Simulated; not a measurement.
# Optical response of BN

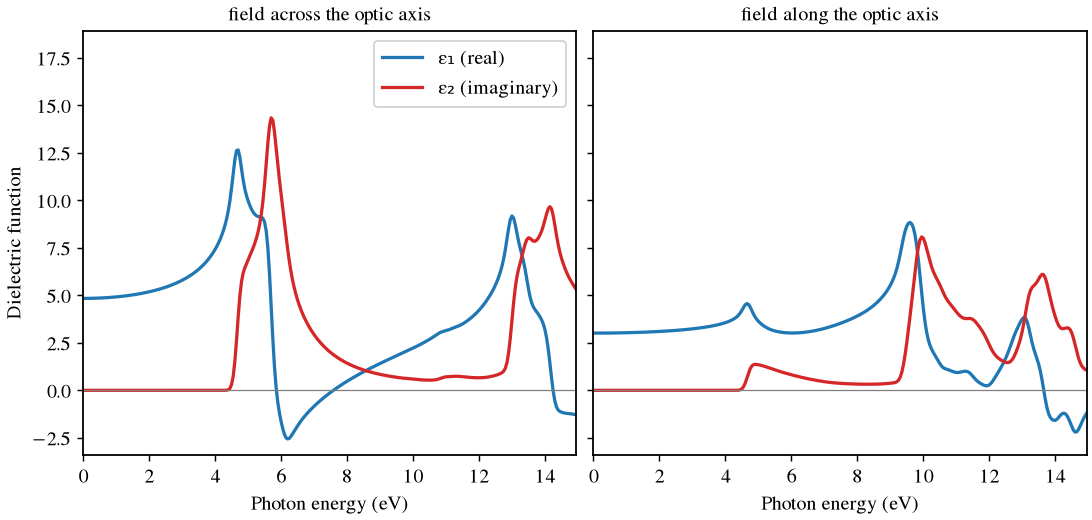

BN (space group P6₃/mmc, No. 194); a = 2.498 Å and c = 6.636 Å. The run used PBE, for independent particles, on a mesh of 6 × 6 × 2 k-points, with Gaussian lines of 0.25 eV full width.

With the ions held still, the dielectric constant at zero frequency is 4.84 with the field across the optic axis; its root, 2.20, is the refractive index between the lattice vibrations and the gap. ε₂ is largest at 5.7 eV, where it reaches 14.3, with a further clear peak at 14.2 eV. ε₁ first turns negative at 5.9 eV. With the field along the optic axis, ε₁ starts from 3.01 (an index of 1.73). ε₂ is largest at 9.9 eV, where it reaches 8.08, with further clear peaks at 4.9 and 13.6 eV. ε₁ turns negative at 13.7 eV. The smallest vertical gap on the mesh is 4.66 eV.

Weak waves in the curves can still stem from the k-mesh. The attraction between electron and hole is left out; it would move strength to lower energies. Local fields are left out too. The smallest gap of all, 4.25 eV on the mesh, is indirect; the weak absorption that sets in there needs phonons and is missing here. PBE as a rule gives too small gaps, so direct absorption probably starts at a higher energy in the real crystal.

Unless a measurement is named, the values are calculated.

Measured cost: 2.9 s on 4 threads of Arm Neoverse V1, shared host (SCF and optical response, PBE, BN, 4 atoms, k-mesh 10×10×4, cutoff 420 eV, dense mesh 6×6×2).
